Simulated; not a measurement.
# Which axis? Three views of K₃As

K₃As (space group P6₃/mmc, No. 194), with a = 5.620 Å and c = 9.941 Å. Cell and atoms were relaxed with LDA.

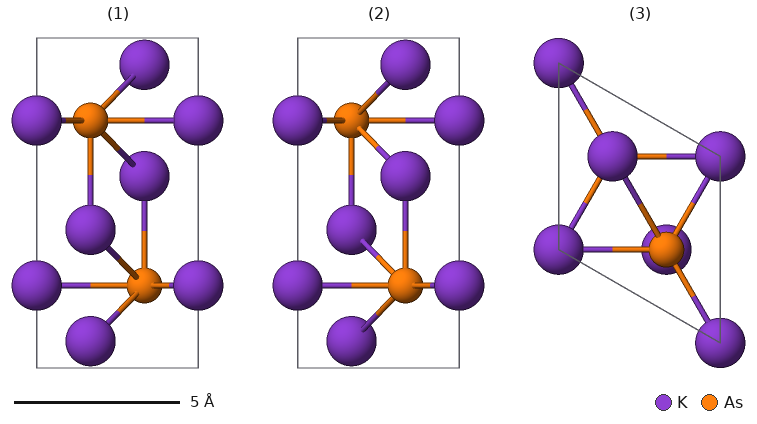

## Questions

1. Which panel looks down c?

## Answers

1. Panel (3). Down c the outline of a hexagonal cell is a rhombus with angles of 60° and 120°, 5.62 Å on a side. The other two show rectangles of 4.87 by 9.94 Å, since a and b make an angle of 120° and so one of them is seen foreshortened.

Atoms that lie behind one another merge in such a view: the 14 balls drawn show at 10 places down a, 10 places down b and 6 places down c.

Run time: 16 s on 8 threads of Arm Neoverse V2, shared host (cell relaxation, LDA, K3As, 8 atoms, k-mesh 9×9×4, cutoff 420 eV).
